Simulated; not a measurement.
# The crystal structure of ZrIrSi

ZrIrSi (space group Pnma, No. 62), with a = 6.481 Å, b = 3.917 Å and c = 7.318 Å. The picture shows the structure after relaxing cell and atoms with LDA.

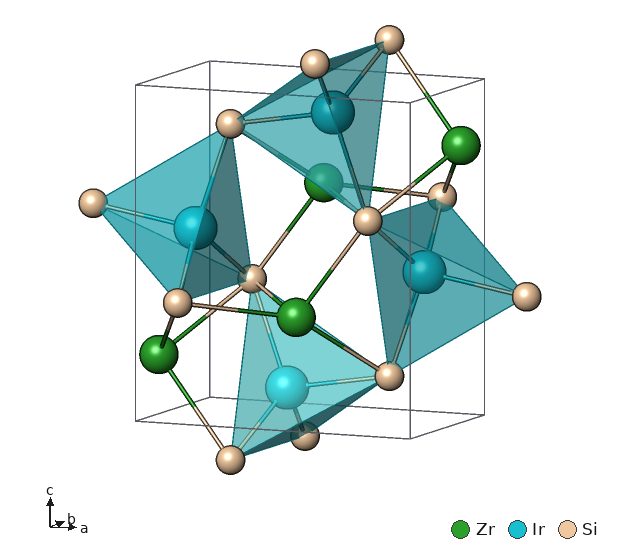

The Ir atoms sit inside the shaded polyhedra. The frame is the conventional cell. Atoms beyond the cell are drawn where they complete the neighbours of those inside.

Each Zr has five Si neighbours, 2.77–2.78 Å away, at the corners of a square pyramid. Each Ir has four Si neighbours, 2.42–2.46 Å away, at the corners of a distorted tetrahedron. The ZrSi₅ square pyramids share edges and corners with one another. The IrSi₄ tetrahedra share edges and corners with one another. Each Si is bound to four Ir and five Zr. Taken together, the bonds run through the whole crystal in three dimensions.

With 4 formula units in a cell of 185.7 Å³ the density is 11.14 g/cm³.

Run time: 2.5 min on 8 threads of Arm Neoverse V2, shared host (cell relaxation, LDA, ZrSiIr, 12 atoms, k-mesh 6×8×4, cutoff 952.4 eV).
